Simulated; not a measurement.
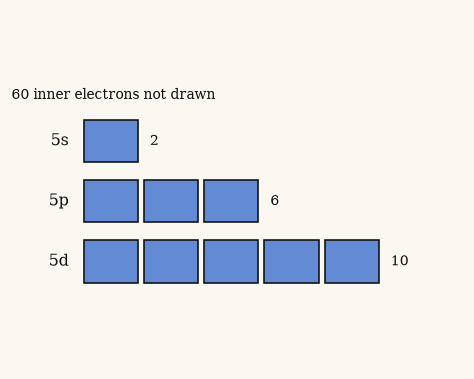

Fig. 1: The outer shells as the input fills them: a box for each of the 2l + 1 orbitals, shaded by the share of the shell that is filled, with the electron count at the right.

Run report: Au⁺, atomic calculation

System: the gold ion Au⁺ in the configuration [Xe] 4f14 5d10.
Method: Dirac Kohn-Sham, LDA (Slater exchange, Perdew-Wang correlation), spin-unpolarised, spherical densities, point nucleus (the in-house radial solver).

### Input file
```
Z 79
configuration [Xe] 4f14 5d10
relativity Dirac
functional lda,pw
spin unpolarised
j_filling average
nucleus point
c 137.035999084
```

Energies in input and log are in hartree, lengths in bohr.

### The program's output
```
1s1/2   1   2.0000       -2962.01006275
2s1/2   1   2.0000        -522.50123563
2p1/2   1   2.0000        -501.15178416
2p3/2   1   4.0000        -433.75533810
3s1/2   1   2.0000        -123.53703829
3p1/2   1   2.0000        -113.92917361
3p3/2   1   4.0000         -99.06009023
3d3/2   1   4.0000         -83.07511823
3d5/2   1   6.0000         -79.87737204
4s1/2   1   2.0000         -27.03310232
4p1/2   1   2.0000         -22.93855409
4p3/2   1   4.0000         -19.36354666
4d3/2   1   4.0000         -12.65692287
4d5/2   1   6.0000         -11.99122600
4f5/2   1   6.0000          -3.38061687
4f7/2   1   8.0000          -3.24041888
5s1/2   1   2.0000          -4.30219426
5p1/2   1   2.0000          -2.97036490
5p3/2   1   4.0000          -2.35846657
5d3/2   1   4.0000          -0.60995810
5d5/2   1   6.0000          -0.55189797
Etot -19037.17803573816
Ekin 21873.563141940875
Encl -47944.481524836905
Eh 7388.365134471336
Exc -354.6247873134679
err 3.3523296364210304e-09
it 15
```

### Orbitals

```tsv
orbital	occupation	energy (eV)	⟨r⟩ (bohr)	outer maximum (bohr)
1s	2	−80600.4	0.01687	0.0104
2s	2	−14218.0	0.07048	0.0604
2p1/2	2	−13637.0	0.05800	0.0445
2p3/2	4	−11803.1	0.06655	0.0519
3s	2	−3361.6	0.1834	0.170
3p1/2	2	−3100.2	0.1737	0.159
3p3/2	4	−2695.6	0.1894	0.174
3d3/2	4	−2260.6	0.1649	0.135
3d5/2	6	−2173.6	0.1697	0.139
4s	2	−735.608	0.4071	0.383
4p1/2	2	−624.190	0.4095	0.381
4p3/2	4	−526.909	0.4438	0.412
4d3/2	4	−344.412	0.4521	0.405
4d5/2	6	−326.298	0.4634	0.415
5s	2	−117.069	0.9271	0.848
4f5/2	6	−91.991	0.4953	0.373
4f7/2	8	−88.176	0.5024	0.377
5p1/2	2	−80.828	1.003	0.896
5p3/2	4	−64.177	1.104	0.977
5d3/2	4	−16.598	1.537	1.19
5d5/2	6	−15.018	1.607	1.23
```

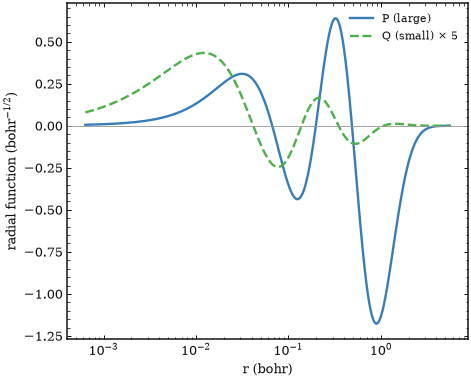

Fig. 2: The large and small radial components of the 5p1/2 spinor. The spinor has κ = 1: the large component has l = 1 and 3 radial nodes (r = 0.0669, 0.198 and 0.487 bohr), the small one has l = 0. The small component carries 0.050 % of the norm; ⟨r⟩ = 1.00 bohr and the eigenvalue is −80.8 eV.

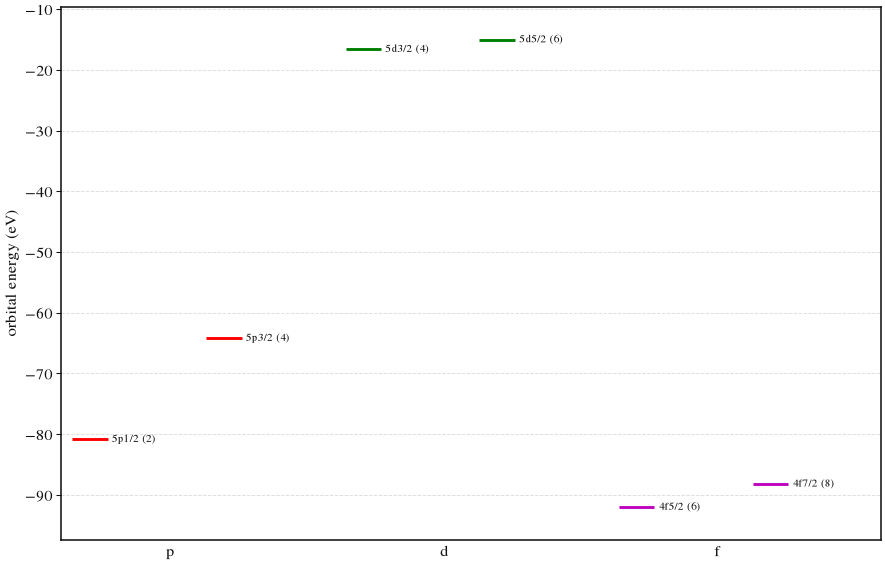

Fig. 3: The outer levels are drawn by angular momentum (occupations in brackets, the lower j at the left of each column). The highest occupied level is 5d5/2 at −15.0 eV. The highest 4 occupied levels, from the top down, are 5d5/2 (−15.0 eV), 5d3/2 (−16.6 eV), 5p3/2 (−64.2 eV), 5p1/2 (−80.8 eV). Spin-orbit splittings: 5d 1.58 eV, 5p 16.7 eV, 4f 3.81 eV. The measured ionisation energy (NIST) is 20.2 eV; minus the highest level, 15.0 eV, lies 26 % below it, as is usual for a semilocal functional, whose potential decays too fast.

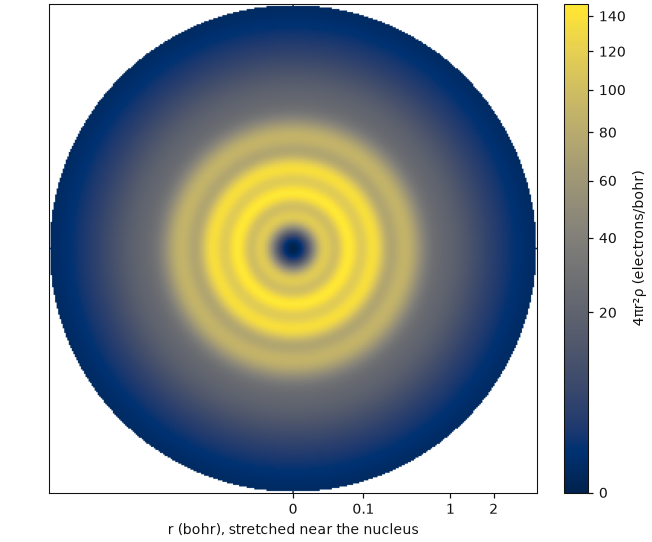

Fig. 4: The radial density 4πr²ρ as a disc about the nucleus, with the radius drawn as r to the power 0.35. There are 4 maxima, at r = 0.0114, 0.0518, 0.144 and 0.373 bohr, parted by minima at 0.0223, 0.0928 and 0.267 bohr, inside which lie 2.0, 11.1 and 30.1 electrons. The configuration has 5 principal shells, so not every shell has a maximum of its own.

### Key numbers

| quantity | value |
| --- | --- |
| outcome | converged |
| total energy | −19037.1780 hartree |
| kinetic energy | 21873.5631 hartree |
| electron–nucleus energy | −47944.4815 hartree |
| Hartree energy | 7388.3651 hartree |
| exchange–correlation energy | −354.624787 hartree |
| radius at density 0.001 e/bohr³ | 3.78 bohr |
| SCF iterations | 15 |
| hardware | 1 CPU thread, shared host |

Timing: the run behind this took 0.19 s (wall time) on one thread (processor not recorded).
